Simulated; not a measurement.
# Bands by layer and vacuum level of bilayer MgAl2S4, part 4 of 4

Wanted: the bands by layer, the work function or ionisation potential, and valence spectra of bilayer MgAl2S4.

DFT, PBEsol, plane-wave PAW, default files, scalar-relativistic (the session's first sound run).

So far, gap on the k-mesh (eV): step 3 (relaxation) 1.91.

**4. Bands by layer (continued)**

The intensity has structure finer than the step of the table below, so its rows give means over 1 eV, whole bins alone (the curve runs from -16.0 to 1.39 eV). Peaks (eV: height): S K-beta -2.1: 99.9; S K-beta, E along x -3.4: 90.5; S K-beta, E along y -3.4: 90.5; S K-beta, E along z -2.0: 132; S L2,3 -13.0: 78.7, -11.6: 100.0.

Shapes are the site's partial DOS without matrix elements, which overweights lines from ligand s bands. The intensity by emission energy less the core level's binding energy, zero at the valence-band maximum; means over each step; 7 of 11 lines; values in % of the unpolarised maximum:

| emission energy less the core level's binding energy (eV) | S K-beta | S K-beta, E along x | S K-beta, E along y | S K-beta, E along z | S L2,3 | Al K-beta | Al K-beta, E along x |
| --- | --- | --- | --- | --- | --- | --- | --- |
| -15 | 0.521 | 0.474 | 0.474 | 0.614 | 4.03 | 6.41 | 6.88 |
| -14 | 0.936 | 0.758 | 0.758 | 1.29 | 27.4 | 27.7 | 32.5 |
| -13 | 1.23 | 1.03 | 1.03 | 1.63 | 65.1 | 57.4 | 67.5 |
| -12 | 1.34 | 1.29 | 1.29 | 1.44 | 68.7 | 43.4 | 17.9 |
| -11 | 1.32 | 1.30 | 1.30 | 1.36 | 31.3 | 20.0 | 5.21 |
| -10 | 1.50 | 1.51 | 1.51 | 1.47 | 3.51 | 5.10 | 2.82 |
| -9 | 2.23 | 2.30 | 2.30 | 2.08 | 1.46 | 3.24 | 2.46 |
| -8 | 4.23 | 4.55 | 4.55 | 3.57 | 0.880 | 3.79 | 3.38 |
| -7 | 15.2 | 17.9 | 17.9 | 9.74 | 1.27 | 12.8 | 12.0 |
| -6 | 33.2 | 35.0 | 35.0 | 29.6 | 4.41 | 26.5 | 24.5 |
| -5 | 42.0 | 38.5 | 38.5 | 48.9 | 3.95 | 44.9 | 48.1 |
| -4 | 83.1 | 77.7 | 77.7 | 93.9 | 5.25 | 91.1 | 92.3 |
| -3 | 91.5 | 84.6 | 84.6 | 105 | 4.38 | 69.9 | 83.1 |
| -2 | 96.8 | 84.1 | 84.1 | 122 | 2.81 | 28.9 | 26.8 |
| -1 | 70.2 | 83.3 | 83.3 | 44.1 | 0.929 | 12.3 | 13.6 |
| 0 | 29.1 | 38.7 | 38.7 | 9.82 | 0.229 | 5.45 | 6.87 |

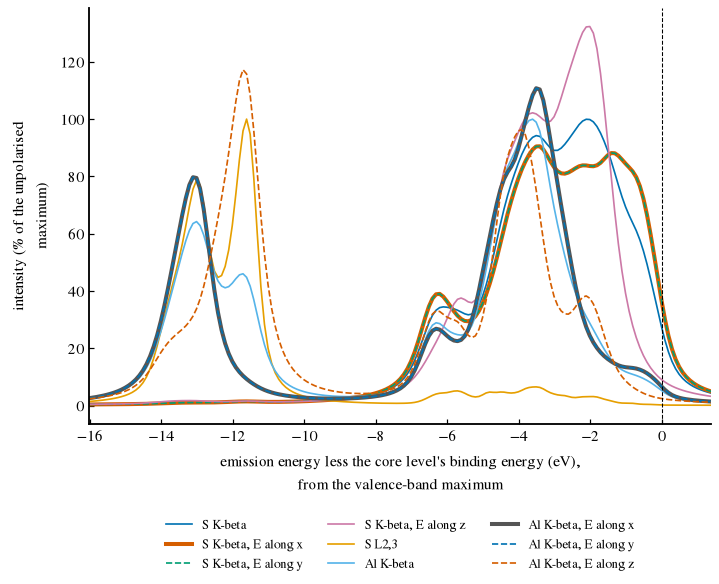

Intensity, plotted against emission energy less the core level's binding energy.

Window up to 4.6 eV. Shell moments, by row:

| element | shell | occupied states an atom | centre of occupied part (eV) | rms width of occupied part (eV) | centre up to the window's top (eV) | rms width up to the window's top (eV) |
| --- | --- | --- | --- | --- | --- | --- |
| S | 3s | 1.658 | -11.68 | 2.602 | -10.45 | 4.81 |
| S | 3p | 4.91 | -3.028 | 1.764 | -2.54 | 2.442 |
| Al | 3s | 0.7908 | -7.947 | 3.631 | -2.119 | 6.392 |
| Al | 3p | 1.614 | -7.05 | 4.384 | -2.581 | 6.153 |
| Mg | 3s | 0.5425 | -6.916 | 4.182 | -4.738 | 5.621 |
| Mg | 3p* | 0.3637 | -3.058 | 2.202 | 2.341 | 2.82 |

The spectra weight each projected shell by its atomic cross section (Dirac–Hartree–Slater) and angular factor, for linear light with the analyser at 10° from the polarisation. Broadening, on top of any smearing of the DOS itself: a Gaussian of 0.2 eV and a Lorentzian of 0.2 eV plus 0.03 times the binding energy (full widths), Fermi edge at 300 K. Each atom is damped by exp[−depth/(λ cos θ)], θ = 75° from the normal, λ from the universal curve. Curves are cut 10 eV under the photon energy, above any shell that the free atom's threshold puts out of reach, or at the lower edge of the window: 10.6 eV at 21.2 eV, 16 eV at 60 eV, 16 eV at 250 eV, 16 eV at 1486.7 eV and 16 eV at 5950 eV. A star in tables and legends marks shells that hold the states left over by the projection (1.1 % of the filled ones), a stand-in for orbitals that the files don't project on. Dipole terms alone, which is rough above 3 keV; no background, satellites or final-state effects.

Share of each shell in the spectrum's area (%), by photon energy:

| shell | 21.2 eV | 60 eV | 250 eV | 1486.7 eV | 5950 eV |
| --- | --- | --- | --- | --- | --- |
| S 3s | 0.0 | 32.3 | 28.6 | 60.3 | 83.5 |
| S 3p | 98.8 | 59.9 | 65.7 | 32.9 | 9.4 |
| Al 3s | 0.8 | 3.4 | 2.9 | 5.2 | 5.9 |
| Al 3p | 0.2 | 4.3 | 2.5 | 0.8 | 0.2 |

Regions along c: top from 26.9 to 33.0 Å, middle from 16.4 to 20.6 Å.

States with weight above 0.08 nearest the zero at K of the zone, within the window kept, -6.8 to 4.9 eV (levels that the program groups as degenerate share a row):

| E (eV) | weight, total | weight, top | weight, middle |
| --- | --- | --- | --- |
| -3.63 | 1.00 | 0.10 | 0.02 |
| -3.62 | 1.00 | 0.10 | 0.03 |
| -3.19 | 2.00 | 0.31 | 0.36 |
| -2.42 | 2.00 | 0.38 | 0.49 |
| -2.02 | 1.00 | 0.06 | 0.04 |
| -1.99 | 2.00 | 0.11 | 0.08 |
| -1.98 | 1.00 | 0.06 | 0.04 |
| -1.68 | 2.00 | 0.20 | 0.27 |
| 3.08 | 1.00 | 0.03 | 0.30 |
| 3.41 | 2.00 | 0.66 | 0.08 |

States with weight above 0.08 nearest the zero at Γ of the zone, within the window kept, -6.8 to 4.9 eV (levels that the program groups as degenerate share a row):

| E (eV) | weight, total | weight, top | weight, middle |
| --- | --- | --- | --- |
| -2.32 | 2.00 | 0.96 | 0.04 |
| -2.32 | 2.00 | 0.99 | 0.00 |
| -2.32 | 2.00 | 0.03 | 1.55 |
| -1.86 | 1.00 | 0.16 | 0.09 |
| -1.39 | 1.00 | 0.08 | 0.25 |
| -0.45 | 2.00 | 0.03 | 0.01 |
| -0.45 | 2.00 | 0.03 | 0.01 |
| 0.00 | 2.00 | 0.03 | 0.01 |
| 0.00 | 2.00 | 0.03 | 0.01 |
| 2.23 | 1.00 | 0.20 | 0.34 |

States with weight above 0.08 nearest the zero at M of the zone, within the window kept, -6.8 to 4.9 eV (levels that the program groups as degenerate share a row):

| E (eV) | weight, total | weight, top | weight, middle |
| --- | --- | --- | --- |
| -1.87 | 1.00 | 0.11 | 0.21 |
| -1.86 | 1.00 | 0.15 | 0.12 |
| -1.38 | 1.00 | 0.01 | 0.01 |
| -1.37 | 1.00 | 0.01 | 0.02 |
| -0.55 | 1.00 | 0.02 | 0.01 |
| -0.54 | 1.00 | 0.02 | 0.01 |
| 1.91 | 1.00 | 0.09 | 0.35 |
| 2.00 | 1.00 | 0.16 | 0.35 |
| 2.04 | 1.00 | 0.28 | 0.25 |
| 2.07 | 1.00 | 0.36 | 0.11 |

The largest force component on a free atom is 0.075 eV/Å. The relaxation held a dispersion term that this run leaves out, so the two needn't agree; the term doesn't enter the levels.

**5. With r²SCAN**

This step: DFT, r2SCAN, plane-wave PAW, default files, scalar-relativistic.

The run is repeated with r²SCAN on the same cell, to see how much the levels hang on the functional.

File input.yaml:

```yaml
crystal:
  lattice:
    - [3.6430513135, 0.0, 0.0]
    - [-1.8215256567, 3.1549749848, 0.0]
    - [0.0, 0.0, 36.999510859]
  atoms:
    - { symbol: S, position: [0.3333333333, 0.6666666667, 0.7826595785] }
    - { symbol: Al, position: [0.0, 0.0, 0.756091242] }
    - { symbol: S, position: [0.0, 0.0, 0.6979105194] }
    - { symbol: Mg, position: [0.3333333333, 0.6666666667, 0.6611133029] }
    - { symbol: S, position: [0.6666666667, 0.3333333333, 0.624343517] }
    - { symbol: Al, position: [0.6666666667, 0.3333333333, 0.5661957358] }
    - { symbol: S, position: [0.3333333333, 0.6666666667, 0.5398924891] }
    - { symbol: S, position: [0.6666666667, 0.3333333333, 0.4601075109] }
    - { symbol: Al, position: [0.3333333333, 0.6666666667, 0.4338042642] }
    - { symbol: S, position: [0.3333333333, 0.6666666667, 0.375656483] }
    - { symbol: Mg, position: [0.6666666667, 0.3333333333, 0.3388866971] }
    - { symbol: S, position: [0.0, 0.0, 0.3020894806] }
    - { symbol: Al, position: [0.0, 0.0, 0.243908758] }
    - { symbol: S, position: [0.6666666667, 0.3333333333, 0.2173404215] }
kpoints:
  mp_grid: { grid: [12, 12, 1] }
scf:
  occupations: { method: fermi_dirac, width: 0.02 }
  n_extra_bands: 15
hamiltonian:
  xc: r2scan
  pseudopotentials: { kind: paw }
output:
  forces: true
  write_potential: true
  volumetric_format: []
  eigenstates:
    kpoints:
      - [0.33333333, 0.33333333, 0.0]
      - [0.3125, 0.3125, 0.0]
      - [0.29166667, 0.29166667, 0.0]
      - [0.27083333, 0.27083333, 0.0]
      - [0.25, 0.25, 0.0]
      - [0.22916667, 0.22916667, 0.0]
      # [... 30 more points ...]
      - [0.375, 0.25, 0.0]
      - [0.35416667, 0.29166667, 0.0]
    e_range: [-8.0, 6.0]
    unfold:
      supercell_matrix: [[1, 0, 0], [0, 1, 0], [0, 0, 1]]
      layers:
        axis: 3
        edges: [0.109231, 0.272999, 0.44434, 0.55566, 0.726999, 0.890768]
```

Command:

```bash
$ dft run input.yaml --threads 4 --pin off --max-ram 12288MiB --backend cpu --events-out ev --progress --plain --runs-dir out
```

Numbers of over 12 decimals in the logs are rounded to 6 here.

The log of the run:

```text
[...]
Crystal: 14 atoms, lattice volume = 425.263 Å³
Basis set: ecut = 500 eV, 10887 PW (Γ), exchange–correlation on 108×108×1080 points (64 copies of the dense FFT grid, shifted against one another)
Bands: 55, of which v1, the nominal top of the filled ones, is band 40 counted from 1 (39 counted from 0)
Symmetry: 12 space group operations
[...]
k-points: 19 of 144
[...]
SCF iter   1: F=—  HF=-13279.770204 eV  |F-HF|=—  |Δ(HF+E_count)|=         —  Δρ=4.17e-3  dr2=8.92e-2  dr2_τ=1.09e-1  ethr=1.77e-3  ⟨swp⟩=9.9  Hψ=5891  notcnv=0  defer=9
[...]
SCF iter   8: F=-13280.030213 eV  HF=-13280.030212 eV  |F-HF|=2.08e-8  |Δ(HF+E_count)|=   1.28e-7  Δρ=1.47e-6  dr2=1.54e-8  dr2_τ=3.17e-10  ethr=1.25e-10  ⟨swp⟩=20.7  Hψ=9211  notcnv=0
SCF 1 converged in 8 iterations: F = -13280.030213 eV  dr2 = 1.54e-8
[...]
WARN: The output density's exchange-correlation potential varies sharply where the density is thin. Do not read a vacuum level from v_tot or v_xc, or from such a field of the output density. On a cell that repeats whose density bears no net charge and no dipole along the vacuum's axis use v_es (v_loc + v_h of the components); under efield.dipole_correction with no amplitude use v_es + v_field, which holds any externa [...]
SCF converged after 8 iterations
Free energy (F): -13280.030213 eV
[...]
Internal energy: -13280.030213 eV  (E = F + TS)
E sigma→0 (E₀):  -13280.030213 eV
Fermi energy:    2.763442 eV
[...]
--- Forces (eV/Å), atoms counted from 1 ---
  atom   1  S     -0.00000000     0.00000000    -0.05333259
  atom   2  Al     0.00000000    -0.00000000     0.10691080
  atom   3  S      0.00000000    -0.00000000     0.23565009
  atom   4  Mg     0.00000000    -0.00000000     0.00758647
  atom   5  S     -0.00000000     0.00000000    -0.21582502
  atom   6  Al     0.00000000     0.00000000    -0.02937089
  atom   7  S      0.00000000    -0.00000000     0.19530710
  atom   8  S     -0.00000000     0.00000000    -0.19530710
  atom   9  Al     0.00000000    -0.00000000     0.02937089
  atom  10  S      0.00000000    -0.00000000     0.21582502
  atom  11  Mg    -0.00000000     0.00000000    -0.00758647
  atom  12  S      0.00000000     0.00000000    -0.23565009
  atom  13  Al    -0.00000000     0.00000000    -0.10691080
  atom  14  S      0.00000000    -0.00000000     0.05333259
  max |Σ_I F_I| component: 1.16e-17 eV/Å
--- Band table (eV; the first three rows and the last of 19) ---
  k-point 0: bands = [... 36 lower, 1.5092, 1.5092, 1.5100, 1.5100, 4.5217, 4.6128, 4.7438, 4.7883, ... 11 higher]
  k-point 1: bands = [... 36 lower, 1.2341, 1.2577, 1.4790, 1.4804, 4.8918, 4.9693, 5.1024, 5.1414, ... 11 higher]
  k-point 2: bands = [... 36 lower, 0.7580, 0.7613, 1.3825, 1.3855, 5.2627, 5.3620, 5.4384, 5.5207, ... 11 higher]
  k-point 18: bands = [... 36 lower, -0.4999, -0.4972, -0.1944, -0.1944, 5.1303, 5.4933, 5.4933, 5.7340, ... 11 higher]
```

Elapsed: 31 s, on 4 threads of Intel Xeon Platinum 8375C at 2.90GHz (Ice Lake), shared host; peak memory 2 GiB; 2 min of CPU time.

Numbers from this step:

| Item | Value |
| --- | --- |
| free energy | -13280.0302 eV |
| Fermi energy | 2.763 eV |
| gap on the k-mesh | 2.492 eV |
| ionisation potential, upper face | 5.557 eV |
| upper vacuum level less the lowest empty level (Kohn–Sham affinity) | 3.065 eV |
| ionisation potential, lower face | 5.557 eV |

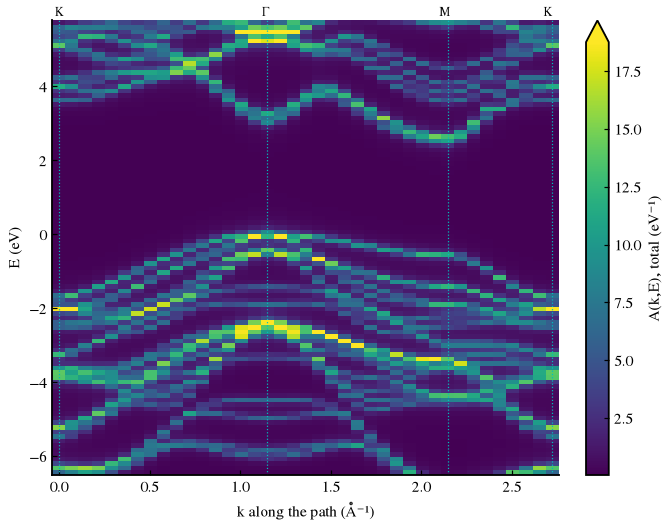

A(k,E), total over k along the path and E. Zero: valence-band maximum.

Peaks of A(k,E) at the labelled points: for each region the eleven nearest the zero at most, each over 6 % of that point's highest, and the highest may be left out; weight and spread sum the levels within three half widths or 0.3 eV, so near peaks share levels. Peaks of the spectral function, the first 40 of 99 rows:

| point | weight on | E (eV) | A (1/eV) | weight near the peak | rms spread of levels (eV) |
| --- | --- | --- | --- | --- | --- |
| K | total | -5.23 | 15.58 | 4 | 0.115 |
| K | total | -3.89 | 14.2 | 6 | 0.09 |
| K | total | -3.69 | 25.17 | 6 | 0.09 |
| K | total | -3.25 | 12.97 | 2 | 0 |
| K | total | -2.45 | 13.11 | 2 | 0 |
| K | total | -2.01 | 24.11 | 4 | 0.013 |
| K | total | -1.71 | 13.46 | 2 | 0 |
| K | total | 3.61 | 6.565 | 1 | 0 |
| K | total | 3.99 | 12.7 | 3 | 0.113 |
| K | total | 4.21 | 6.818 | 3 | 0.113 |
| K | total | 5.09 | 15.05 | 4 | 0.082 |
| K | top | -5.23 | 6.115 | 0.964 | 0.007 |
| K | top | -3.89 | 0.706 | 0.362 | 0.086 |
| K | top | -3.69 | 1.71 | 0.362 | 0.086 |
| K | top | -3.25 | 2.015 | 0.317 | 0 |
| K | top | -2.45 | 2.405 | 0.376 | 0 |
| K | top | -2.01 | 1.258 | 0.202 | 0.013 |
| K | top | -1.71 | 1.269 | 0.192 | 0 |
| K | top | 3.97 | 4.158 | 0.742 | 0.07 |
| K | top | 4.21 | 0.629 | 0.742 | 0.07 |
| K | top | 5.17 | 2.855 | 0.813 | 0.074 |
| K | top | 5.29 | 2.445 | 1.009 | 0.151 |
| K | middle | -5.17 | 4.473 | 1.405 | 0.15 |
| K | middle | -3.89 | 1.245 | 0.399 | 0.092 |
| K | middle | -3.71 | 1.44 | 0.399 | 0.092 |
| K | middle | -3.25 | 2.383 | 0.375 | 0 |
| K | middle | -2.45 | 3.074 | 0.482 | 0 |
| K | middle | -2.01 | 0.92 | 0.14 | 0.013 |
| K | middle | -1.71 | 1.683 | 0.258 | 0 |
| K | middle | 3.61 | 1.933 | 0.305 | 0 |
| K | middle | 4.23 | 1.233 | 0.256 | 0.104 |
| K | middle | 5.09 | 3.105 | 0.57 | 0.063 |
| K | middle | 5.27 | 0.684 | 0.903 | 0.214 |
| Γ | total | -3.33 | 6.591 | 1 | 0 |
| Γ | total | -2.69 | 9.841 | 9 | 0.098 |
| Γ | total | -2.57 | 17.17 | 9 | 0.098 |
| Γ | total | -2.43 | 38.69 | 9 | 0.098 |
| Γ | total | -1.91 | 6.926 | 1 | 0 |
| Γ | total | -1.43 | 6.51 | 1 | 0 |
| Γ | total | -0.47 | 25.75 | 4 | 0 |

The planar mean, electrostatic potential oscillates, so the rows of the table below give means over windows of 2.5 Å about each position, cut where the curve ends. Its maxima inside the range that stand out by 2 % of the span (Å: eV): 10.3: 2.71, 11.9: -2.49, 13.2: -2.51, 14.8: 2.70, 18.5: 4.71, 22.2: 2.70, 23.8: -2.51, 25.1: -2.49, 26.7: 2.71. Its minima: 8.4: -8.82, 11.4: -3.87, 12.6: -6.96, 13.7: -3.88, 16.7: -8.93, 20.3: -8.93, 23.3: -3.88, 24.4: -6.96, 25.6: -3.87, 28.6: -8.82.

From the valence-band maximum. Planar mean, electrostatic potential against z; means over each step:

| z (Å) | planar mean, electrostatic potential (eV) |
| --- | --- |
| 0.0 | 5.56 |
| 2.5 | 5.56 |
| 5.0 | 5.54 |
| 7.5 | -1.53 |
| 10.0 | -1.45 |
| 12.5 | -4.12 |
| 15.0 | -1.41 |
| 17.5 | -2.01 |
| 20.0 | -3.81 |
| 22.5 | -1.22 |
| 25.0 | -4.01 |
| 27.5 | -2.48 |
| 30.0 | 1.18 |
| 32.5 | 5.55 |
| 35.0 | 5.56 |

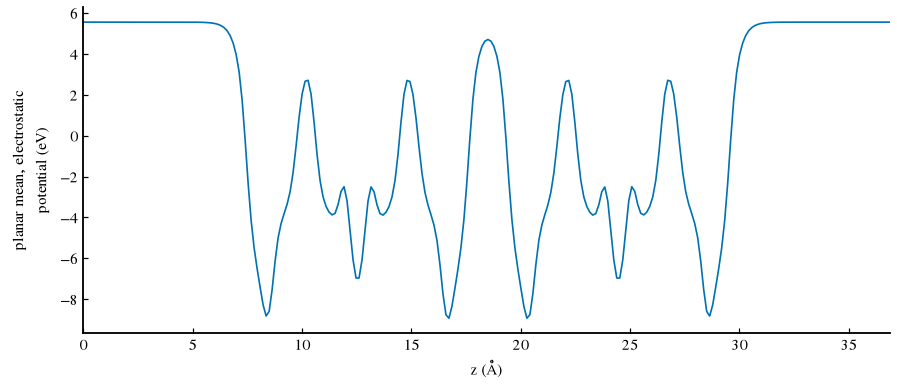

Planar mean, electrostatic potential, plotted against z.

Levels are drawn here with a half width of 0.05 eV, so heights of A(k,E) don't compare between steps with other widths.

The two runs compared:

| quantity | this run | base run | difference |
| --- | --- | --- | --- |
| ionisation potential, upper face (eV) | 5.5573 | 5.305 | 0.252 |
| upper vacuum level less the lowest empty level (Kohn–Sham affinity) (eV) | 3.0651 | 3.3954 | -0.330 |
| gap on the k-mesh (eV) | 2.4922 | 1.9096 | 0.583 |

One result that differs is the gap on the k-mesh, 2.49 eV against 1.91 eV.

**6. Outcome**

- ionisation potential: 5.30 eV
- electron affinity (Kohn–Sham): 3.40 eV

In words: The valence top of bilayer MgAl2S4 lies 5.30 eV below the vacuum and the lowest empty level 3.40 eV. The gap on the path is indirect, from Γ to M. At 21.2 eV the valence spectrum has its highest listed peaks within 10.2 eV at 2.3 eV (S 3p), 3.4 eV (S 3p) and 6.2 eV (S 3p). At 1486.7 eV the valence spectrum has its highest listed peaks within 13 eV at 2.2 eV (S 3p), 3.5 eV (S 3p), 6.2 eV (mixed, S 3p leading), 11.6 eV (S 3s) and 13.0 eV (S 3s). The shell named is the one with most of the intensity, cross sections included, not always the one with most states there. In the main run, from 1486.7 eV towards hard X-rays the S 3s share grows by 23 points, as its cross section falls more slowly with photon energy than those of the shells it gains on. With r²SCAN, the ionisation potential moves from 5.30 to 5.56 eV. The structure comes from a computed Materials Project entry, not from a measurement. The affinity uses the Kohn–Sham gap, which is too small, so the true affinity is lower and the true ionisation potential usually higher.

[Logs are printed without paths, hosts, clocks, repeated set-up lines and the standing remarks that a program may print on its own settings, such as how far it seeks lower states.]

[Hosts, paths, dates, database ids (printed as entryN), source tags and the programs' standing remarks are cut or masked in the printed files.]

[Maps of the electrostatic potential energy from the program leave out the sawtooth potential of an applied field or a dipole correction, so their vacuum need not be flat; work functions include it.]
